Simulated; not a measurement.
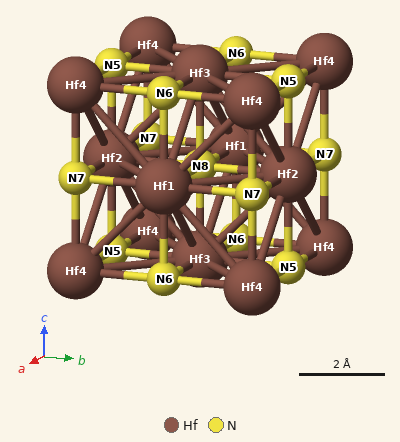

**Figure 1.** The structure as given in the input (ball-and-stick view of the cell of the calculation, seen slightly off an axis; atoms are numbered from 1 in the order of the input). An atom can appear more than once, as a periodic image. Near neighbours in the periodic cell (some may lie outside the picture): Hf has 12 Hf at 3.18 Å and 6 N at 2.25 Å; N has 6 Hf at 2.25 Å.

## Run report: HfN, geometry relaxation

HfN (Fm-3m, 8 atoms in the cell), computed with DFT PBEsol, scalar-relativistic, plane waves, PAW, no spin polarisation.

The structure derives from a Materials Project entry. It belongs to a series of runs on one base structure; here: 0 of 4 N sites taken by As, cell and atoms relaxed. Figures and captions count atoms from 1; the log counts them from 0 in places.

### Input file
```yaml
crystal:
  lattice:
    - [4.5017358294, 0.0, 0.0]
    - [0.0, -4.5017358294, 0.0]
    - [0.0, 0.0, -4.5017358294]
  atoms:
    - { symbol: Hf, position: [0.0, 0.5, 0.5] }
    - { symbol: Hf, position: [0.5, 0.0, 0.5] }
    - { symbol: Hf, position: [0.5, 0.5, 0.0] }
    - { symbol: Hf, position: [0.0, 1.0, 1.0] }
    - { symbol: "N", position: [0.5, 0.0, 0.0] }
    - { symbol: "N", position: [0.0, 0.5, 0.0] }
    - { symbol: "N", position: [0.0, 0.0, 0.5] }
    - { symbol: "N", position: [0.5, 0.5, 0.5] }
basis:
  ecutwfc: 420
kpoints:
  mp_grid: { grid: [8, 8, 8] }
hamiltonian:
  xc: pbesol
scf:
  occupations: { method: gaussian, width: 0.1 }
output:
  forces: true
  stress: true
  eigenvalues: true
relax:
  adjacent_minimum: "off"
  f_tol: 0.015
  max_steps: 60
  cell: { stress_tol: 0.15 }
```

Launched with:
```bash
dft run input.yaml --threads 1 --pin off --max-ram 2560MiB --backend cpu --events-out ev --progress --plain --runs-dir out
```

### Output
```
Engine: dft, x86_64-unknown-linux-gnu
Pseudopotentials: kind: paw
Pseudopotential: Hf, paw, valence charge 26, recommended cutoff 420 eV (normal), Hf.paw
Pseudopotential: N, paw, valence charge 5, recommended cutoff 420 eV (normal), N.paw
Functional definition: PBEsol
  exchange = pbesol_x
  correlation = pbesol_c
Crystal: 8 atoms, lattice volume = 91.230 Å³
Basis set: ecut = 420 eV, 1791 PW (Γ), exchange–correlation on 64×64×64 points (8 copies of the dense FFT grid, shifted against one another)
Bands: 75, of which v1, the nominal top of the filled ones, is band 62 counted from 1 (61 counted from 0)
Symmetry: 192 space group operations
Space group: Fm-3m (ITA 225), of the structure as read, at distance tolerance 4.5e-5 Å
k-points: 35 of 512
Non-local potential: Hf, projectors of the file, l = 0: 3, l = 1: 2, l = 2: 2, l = 3: 3
Non-local potential: N, projectors of the file, l = 0: 2, l = 1: 2, l = 2: 1
PAW form: soft (Blöchl's): semilocal exchange-correlation on the pseudo side does not see the compensation charge
PAW frozen core: Hf, regenerated for the run's functional, and the local potential with it (the file was generated under x = pbe(κ = 0.804, μ = 0.2195149727645171), c = pbe(β = 0.06672455060314922))
PAW frozen core: N, regenerated for the run's functional, and the local potential with it (the file was generated under x = pbe(κ = 0.804, μ = 0.2195149727645171), c = pbe(β = 0.06672455060314922))
PAW one-centre angular grid: Hf, 590 points (default); XC on 64 Gauss nodes
PAW one-centre angular grid: N, 110 points (default); XC on 64 Gauss nodes
Initial density: superposition of atomic densities (neutral atoms: chi_scale 0, normalization atom), corrected by the library's trained network
Initial wavefunctions: pseudopotential atomic-orbital guess
Functional: x = pbesol(κ = 0.804, μ = 0.12345679012345678), c = pbesol(β = 0.046)
SCF iter   1: F=—  HF=-63920.991178 eV  |F-HF|=—  |Δ(HF+E_count)|=         —  Δρ=8.32e-3  dr2=5.52e-2  ethr=1.77e-3  ⟨swp⟩=4.6  Hψ=7970  notcnv=0  defer=10
preconditioner: auto → Kerker (q_TF=auto, 2.871 Å⁻¹)  [metal: Δε(μ)=0.035 eV  Ē_g=18.083 eV  σ=0.100 eV  W_gap=0.19  n_scr=32 (ndim 8)  ℏωp=41.9 eV  f_vac=0.000  D(μ)=2.95/eV (n_scr^D=26)]
SCF iter   2: F=—  HF=-63920.976727 eV  |F-HF|=—  |Δ(HF+E_count)|=   1.45e-2  Δρ=2.40e-3  dr2=3.79e-3  ethr=4.45e-5  ⟨swp⟩=2.0  Hψ=3560  notcnv=0  defer=20
SCF iter   3: F=—  HF=-63920.975872 eV  |F-HF|=—  |Δ(HF+E_count)|=   8.55e-4  Δρ=8.77e-4  dr2=4.71e-4  ethr=3.06e-6  ⟨swp⟩=2.0  Hψ=3950  notcnv=0  defer=20
SCF iter   4: F=—  HF=-63920.975800 eV  |F-HF|=—  |Δ(HF+E_count)|=   7.20e-5  Δρ=2.90e-4  dr2=4.80e-5  ethr=3.80e-7  ⟨swp⟩=2.0  Hψ=4534  notcnv=0  defer=20
SCF iter   5: F=—  HF=-63920.975718 eV  |F-HF|=—  |Δ(HF+E_count)|=   8.17e-5  Δρ=8.99e-5  dr2=4.79e-6  ethr=3.87e-8  ⟨swp⟩=2.4  Hψ=4655  notcnv=0  defer=20
SCF iter   6: F=—  HF=-63920.975615 eV  |F-HF|=—  |Δ(HF+E_count)|=   1.03e-4  Δρ=2.19e-5  dr2=3.24e-7  ethr=3.86e-9  ⟨swp⟩=2.1  Hψ=4541  notcnv=0  defer=20
SCF iter   7: F=-63920.975615 eV  HF=-63920.975615 eV  |F-HF|=1.15e-8  |Δ(HF+E_count)|=   1.05e-7  Δρ=5.25e-6  dr2=1.29e-8  ethr=8.06e-11  ⟨swp⟩=9.1  Hψ=11993  notcnv=0
SCF 1 converged in 7 iterations: F = -63920.975615 eV  dr2 = 1.29e-8
  greatest PAW one-centre occupation: 0.998 electrons in one spin orbital (limit 2), on the Hf atom at site 3 (counted from 0), in its partial waves of l = 3
relax step   1: F+E_penalty+E_count = -63920.97561484 eV  Δ(F+E_penalty+E_count) = +0.000e0 eV  max|allowed force component| = 5.131e-29 eV/Å  Δτ_max = 0.0000 Å  P = +0.020 GPa  Ω = 91.230 Å³  (7 SCF iters, dr2 threshold 1.00e-7 eV, accepted)
Initial density: handed on by an earlier stage of this run
Initial wavefunctions: pseudopotential atomic-orbital guess (no wavefunctions were taken with the density)
iter 1 solved again at ethr=1.18e-8 eV; its pass at ethr=3.10e-3 eV (dr2=1.47e-5 eV) is discarded
SCF iter   1: F=—  HF=-63920.975725 eV  |F-HF|=—  |Δ(HF+E_count)|=         —  Δρ=8.29e-6  dr2=2.95e-8  ethr=1.18e-8  ⟨swp⟩=4.1  Hψ=16683  notcnv=0
preconditioner: auto → Kerker (q_TF=auto, 2.871 Å⁻¹)  [metal: Δε(μ)=0.039 eV  Ē_g=18.118 eV  σ=0.100 eV  W_gap=0.22  n_scr=32 (ndim 8)  ℏωp=41.9 eV  f_vac=0.000  D(μ)=2.88/eV (n_scr^D=18)]
SCF iter   2: F=—  HF=-63920.975615 eV  |F-HF|=—  |Δ(HF+E_count)|=   1.10e-4  Δρ=3.88e-6  dr2=7.78e-9  ethr=2.38e-11  ⟨swp⟩=3.5  Hψ=6545  notcnv=0
SCF iter   3: F=—  HF=-63920.975615 eV  |F-HF|=—  |Δ(HF+E_count)|=   2.28e-9  Δρ=2.31e-6  dr2=2.91e-9  ethr=6.27e-12  ⟨swp⟩=2.3  Hψ=4235  notcnv=0
SCF iter   4: F=-63920.975615 eV  HF=-63920.975615 eV  |F-HF|=1.89e-10  |Δ(HF+E_count)|=  2.11e-10  Δρ=7.33e-7  dr2=3.33e-10  ethr=1.00e-12  ⟨swp⟩=4.0  Hψ=11408  notcnv=0
SCF 2 converged in 4 iterations: F = -63920.975615 eV  dr2 = 3.33e-10
relax step   2: F+E_penalty+E_count = -63920.97561485 eV  Δ(F+E_penalty+E_count) = -1.358e-8 eV  max|allowed force component| = 7.553e-29 eV/Å  Δτ_max = 0.0000 Å  P = +0.020 GPa  Ω = 91.230 Å³  stress off target by 2.03e-2 GPa  SCF on the basis re-selected at this cell (its energy is not comparable with the rows above)  (4 SCF iters)
```

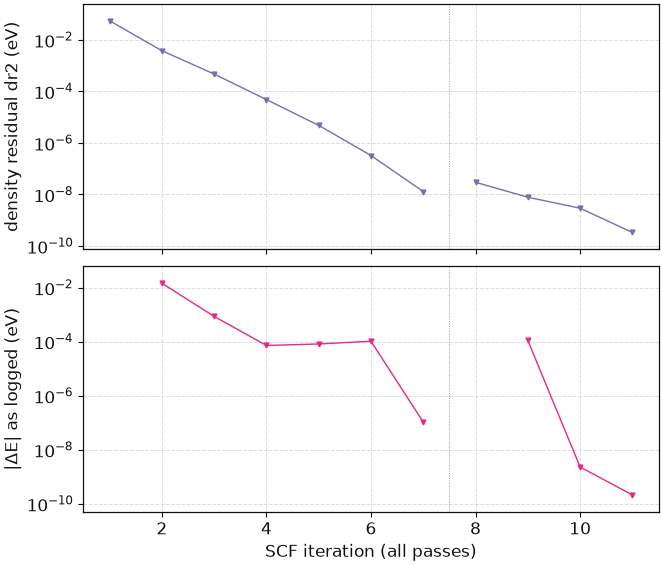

**Figure 2.** Convergence of the self-consistent field: density residual dr2 and size of the energy change against the SCF iteration. The dotted lines part the SCF passes of the relaxation: geometry steps, rejected trials and re-solves on a re-selected basis. The passes take 7 and 4 iterations.

```
basis re-selected at this cell: Δ(F+E_penalty+E_count) = -1.358e-8 eV, ΔP = +0.000 GPa vs the last step (what re-selecting the basis moved, of the pressure what is left beyond the Pulay correction that the steps carried, after the strain that the cell walked since its last selection, with what the two solves' SCF thresholds leave and, on support functions, any second-order correction that the steps lacked; it is no measure of the basis error at this ecutwfc). This SCF's stress stands 2.03e-2 GPa from its target on what of the cell is left free (relax.cell.stress_tol is 1.50e-1 GPa) and its largest allowed force component is 7.55e-29 eV/Å (relax.f_tol is 1.50e-2 eV/Å): within both
SCF converged after 4 iterations
Free energy (F): -63920.975615 eV
Harris-Foulkes:  -63920.975615 eV  (|F-HF|=1.89e-10)
Internal energy: -63920.961232 eV  (E = F + TS)
E sigma→0 (E₀):  -63920.968423 eV
Entropy (-TS):   -0.014383 eV (-1.798 meV/atom)
Fermi energy:    23.936995 eV
--- Per-component energies (eV) ---
  E_band       = 747.240723
  E_kinetic    = 2229.644550
  E_local      = -18776.169786  (includes V_loc(G=0)·N_el)
  E_nonlocal   = -4770.347071
  E_hartree    = 8919.463429
  E_xc         = -1436.214407
  E_vxc        = -1378.319169  (∫ρ·V_xc dr)
  E_paw        = -27718.795818  (= ΣΔE_a)
  E_vpaw       = 5603.502688  (= ΣTr[D̂ρ^β])
  E_aug_tail   = 0.000372  (compensation charges beyond the density's cutoff)
  E_ewald      = -22373.659262
  E_core_change = 5.116762  (= ΣΔE_core)
  E_smearing   = -0.014383  (= −TS)
  E_closure    = 0.000000  (closes the sum)
  Σ components = -63920.975615   (vs F -63920.975615, Δ=0.00e0)
--- Forces (eV/Å), atoms counted from 1 ---
  atom   1  Hf    -0.00000000     0.00000000    -0.00000000
  atom   2  Hf     0.00000000     0.00000000     0.00000000
  atom   3  Hf     0.00000000     0.00000000    -0.00000000
  atom   4  Hf    -0.00000000     0.00000000     0.00000000
  atom   5  N      0.00000000     0.00000000    -0.00000000
  atom   6  N      0.00000000    -0.00000000    -0.00000000
  atom   7  N      0.00000000     0.00000000     0.00000000
  atom   8  N      0.00000000     0.00000000     0.00000000
  max |Σ_I F_I| component: 1.54e-28 eV/Å
--- Stress (GPa, compression-positive) ---
        0.020278      -0.000000      -0.000000
       -0.000000       0.020278       0.000000
       -0.000000      -0.000000       0.020278
  P = ⅓ Tr σ = 0.0203 GPa (0.203 kbar)
--- Band table (eV; the first three rows and the last of 35) ---
  k-point 0: bands = ["-38.6656", "-38.5791", "-38.5791", "-38.5791", "-7.9027", "-7.9027", "-7.9027", "-7.3924", "-7.3924", "-7.3924", "-7.3924", "-7.3924", "-7.3924", "-7.0674", "-7.0674", "-7.0674", "6.4513", "7.5505", "7.5505", "7.5505", "11.3868", "11.3868", "11.3868", "11.4230", "11.4377", "11.4377", "11.4377", "11.4377", "11.4377", "11.4377", "11.4534", "11.4534", "11.4534", "11.4783", "11.4783", "11.4783", "11.4845", "11.4845", "11.4845", "11.4845", "11.4845", "11.4845", "11.5048", "11.5048", "11.5048", "11.5270", "11.5270", "11.5270", "18.5521", "18.5521", "18.5521", "20.0563", "20.0563", "20.0563", "20.3551", "20.3551", "20.3551", "20.3551", "20.3551", "20.3551", "21.0610", "21.0610", "21.0610", "23.5653", "23.5653", "23.5653", "25.8436", "25.9145", "25.9145", "28.0924", "28.0924", "28.0924", "29.5718", "29.5718", "29.5718"]
  k-point 1: bands = ["-38.6623", "-38.5824", "-38.5790", "-38.5790", "-7.8839", "-7.8839", "-7.8782", "-7.4125", "-7.4125", "-7.3983", "-7.3983", "-7.3802", "-7.3802", "-7.1081", "-7.0799", "-7.0799", "6.5719", "7.5971", "7.6320", "7.6320", "11.3900", "11.3900", "11.3908", "11.4257", "11.4384", "11.4384", "11.4391", "11.4391", "11.4395", "11.4395", "11.4539", "11.4539", "11.4560", "11.4781", "11.4781", "11.4838", "11.4838", "11.4838", "11.4838", "11.4840", "11.4899", "11.4899", "11.5013", "11.5048", "11.5048", "11.5241", "11.5245", "11.5245", "18.2698", "18.5291", "18.5291", "19.4582", "19.4582", "19.9003", "19.9003", "20.1498", "20.3024", "20.3204", "20.3204", "20.8785", "20.8785", "21.1716", "21.1716", "23.3534", "23.9506", "23.9506", "25.9531", "25.9826", "26.8523", "27.9887", "28.4442", "28.4442", "29.1056", "29.1056", "29.3802"]
  k-point 2: bands = ["-38.6529", "-38.5918", "-38.5790", "-38.5790", "-7.8302", "-7.8302", "-7.8060", "-7.4695", "-7.4695", "-7.4123", "-7.4123", "-7.3454", "-7.3454", "-7.2195", "-7.1156", "-7.1156", "6.8924", "7.6978", "7.8379", "7.8379", "11.3988", "11.3988", "11.4050", "11.4336", "11.4386", "11.4386", "11.4408", "11.4408", "11.4440", "11.4440", "11.4550", "11.4550", "11.4637", "11.4776", "11.4776", "11.4821", "11.4821", "11.4837", "11.4837", "11.4914", "11.4957", "11.5048", "11.5048", "11.5076", "11.5076", "11.5158", "11.5177", "11.5177", "17.6542", "18.4778", "18.4778", "18.9457", "18.9457", "18.9483", "18.9499", "18.9499", "20.2400", "20.2400", "20.4261", "20.5496", "20.5496", "22.3243", "22.3243", "22.8146", "24.8649", "24.8649", "26.1813", "26.2186", "27.7059", "27.9991", "27.9991", "28.7047", "28.7732", "28.9695", "28.9695"]
  k-point 34: bands = ["-38.6004", "-38.6004", "-38.6004", "-38.6004", "-8.0771", "-8.0771", "-8.0771", "-8.0771", "-7.1572", "-7.1572", "-7.1572", "-7.1572", "-7.1572", "-7.1572", "-7.1572", "-7.1572", "9.0672", "9.0672", "9.0672", "9.0672", "11.4494", "11.4494", "11.4494", "11.4494", "11.4494", "11.4494", "11.4494", "11.4494", "11.4776", "11.4776", "11.4776", "11.4776", "11.5012", "11.5012", "11.5012", "11.5012", "11.5012", "11.5012", "11.5012", "11.5012", "11.5301", "11.5301", "11.5301", "11.5301", "11.6798", "11.6798", "11.6798", "11.6798", "14.9795", "14.9795", "14.9795", "14.9795", "17.7045", "17.7045", "17.7045", "17.7045", "17.7045", "17.7045", "17.7045", "17.7045", "27.2738", "27.2738", "27.2738", "27.2738", "27.7018", "27.7018", "27.7018", "27.7018", "27.7018", "27.7018", "27.7018", "27.7018", "28.4453", "28.4453", "28.4453"]
--- Relaxed structure (1 steps of the walk, 1 accepted, 1 SCFs on fresh bases) ---
  F+E_penalty+E_count = -63920.97561485 eV   max|allowed force component| = 7.553e-29 eV/Å   (the final SCF, on the basis selected at the relaxed cell)
  cell:  # Å, volume = 91.2305 Å³
    - [4.5017358294, 0.0, 0.0]
    - [0.0, -4.5017358294, 0.0]
    - [0.0, 0.0, -4.5017358294]
  atoms:
    - { symbol: Hf, position: [0.0, 0.5, 0.5] }
    - { symbol: Hf, position: [0.5, 0.0, 0.5] }
    - { symbol: Hf, position: [0.5, 0.5, 0.0] }
    - { symbol: Hf, position: [0.0, 1.0, 1.0] }
    - { symbol: N, position: [0.5, 0.0, 0.0] }
    - { symbol: N, position: [0.0, 0.5, 0.0] }
    - { symbol: N, position: [0.0, 0.0, 0.5] }
    - { symbol: N, position: [0.5, 0.5, 0.5] }
```

### Trajectory as extended XYZ (Å, eV, eV/Å), 2 frames, from step=1 to step=2
```
8
Lattice="4.5017 0.0000 0.0000 0.0000 -4.5017 0.0000 0.0000 0.0000 -4.5017" Properties=species:S:1:pos:R:3:forces:R:3 step=1 energy=-63920.97562 pressure_GPa=0.02
Hf    0.0000   -2.2509   -2.2509    0.0000   0.0000   0.0000
Hf    2.2509    0.0000   -2.2509    0.0000   0.0000   0.0000
Hf    2.2509   -2.2509    0.0000    0.0000   0.0000   0.0000
Hf    0.0000   -4.5017   -4.5017    0.0000   0.0000   0.0000
N     2.2509    0.0000    0.0000    0.0000   0.0000   0.0000
N     0.0000   -2.2509    0.0000    0.0000   0.0000   0.0000
N     0.0000    0.0000   -2.2509    0.0000   0.0000   0.0000
N     2.2509   -2.2509   -2.2509    0.0000   0.0000   0.0000
8
Lattice="4.5017 0.0000 0.0000 0.0000 -4.5017 0.0000 0.0000 0.0000 -4.5017" Properties=species:S:1:pos:R:3:forces:R:3 step=2 energy=-63920.97562 pressure_GPa=0.02
Hf    0.0000   -2.2509   -2.2509    0.0000   0.0000   0.0000
Hf    2.2509    0.0000   -2.2509    0.0000   0.0000   0.0000
Hf    2.2509   -2.2509    0.0000    0.0000   0.0000   0.0000
Hf    0.0000   -4.5017   -4.5017    0.0000   0.0000   0.0000
N     2.2509    0.0000    0.0000    0.0000   0.0000   0.0000
N     0.0000   -2.2509    0.0000    0.0000   0.0000   0.0000
N     0.0000    0.0000   -2.2509    0.0000   0.0000   0.0000
N     2.2509   -2.2509   -2.2509    0.0000   0.0000   0.0000
```

### Summary

```json
{"quantity": "outcome", "value": "converged"}
{"quantity": "space group (tolerance 0.01 Å)", "value": "Fm-3m (225)"}
{"quantity": "electrons treated", "value": "124"}
{"quantity": "free energy", "value": "−63920.9756 eV"}
{"quantity": "Fermi energy", "value": "23.937 eV"}
{"quantity": "gap on the k-point mesh", "value": "none (metallic)"}
{"quantity": "pressure", "value": "0.02 GPa"}
{"quantity": "final volume", "value": "91.23 Å³"}
{"quantity": "largest force (length of the vector) at the end", "value": "under 0.001 eV/Å"}
{"quantity": "final cell", "value": "a = 4.502 Å, b = 4.502 Å, c = 4.502 Å, α = 90.00°, β = 90.00°, γ = 90.00°"}
{"quantity": "hardware", "value": "1 thread of AMD EPYC (Zen 5), 32 GiB of memory available, shared host"}
{"quantity": "wall time", "value": "9.7 s"}
{"quantity": "peak memory", "value": "0.56 GiB"}
```

### Notes

Spin–orbit coupling is left out, which matters for Hf.
